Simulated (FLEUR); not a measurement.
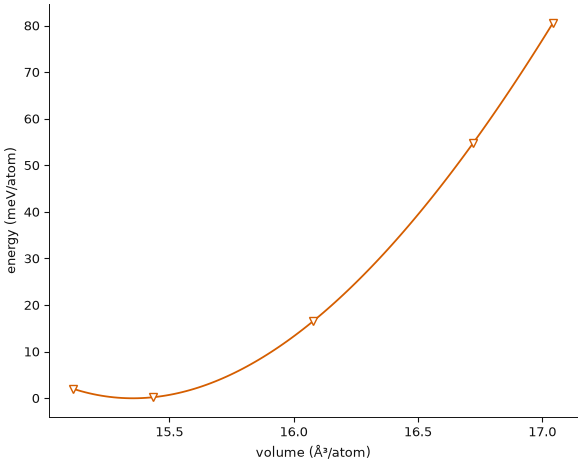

The figure shows the energy against volume for TiPd, space group Pm-3m (No. 221).

Starting cell:
```cif
data_structure
_symmetry_space_group_name_H-M 'P 1'
_symmetry_Int_Tables_number 1
_cell_length_a 3.1800
_cell_length_b 3.1800
_cell_length_c 3.1800
_cell_angle_alpha 90.000
_cell_angle_beta 90.000
_cell_angle_gamma 90.000
_cell_volume 32.16
loop_
_atom_site_label
_atom_site_type_symbol
_atom_site_fract_x
_atom_site_fract_y
_atom_site_fract_z
_atom_site_occupancy
Pd1 Pd 0.00000 0.00000 0.00000 1
Ti1 Ti 0.50000 0.50000 0.50000 1
```

How it was computed, with FLEUR MaX-R8.1 (later development tree): all-electron LAPW DFT, no spin polarisation; energies at scaled volumes of the given cell, shape and fractions fixed, counted from the fit's minimum, third-order Birch-Murnaghan fit. Level: AM05.

| setting | value |
| --- | --- |
| k mesh | 8×8×8 |
| occupations | Fermi–Dirac |
| smearing width | 0.05 eV |
| potentials | all electron |
| program settings | basis FLAPW, kmax 4.56 1/bohr |

This calculation gives: equilibrium volume 15.35 Å³/atom and bulk modulus 169 GPa.

Now the level changes from AM05 to PBE. How do these quantities change?

The equilibrium volume rises from 15.35 to 16.03 Å³/atom (+4.4 %) and the bulk modulus falls from 169 to 152 GPa (−10 %).

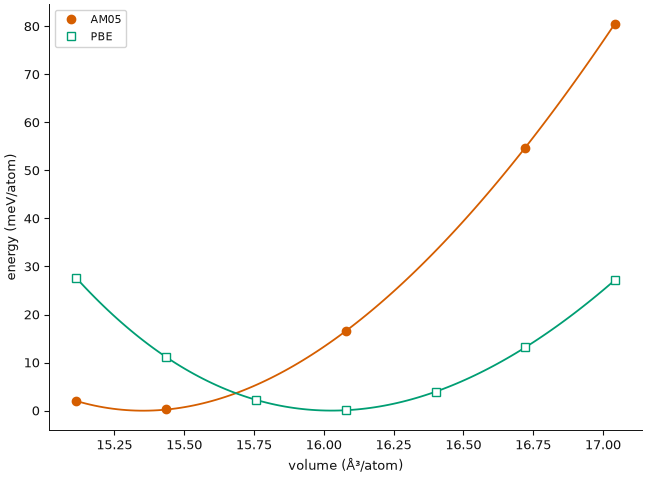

The two results together.

V0 and the bulk modulus come from third-order Birch–Murnaghan fits.
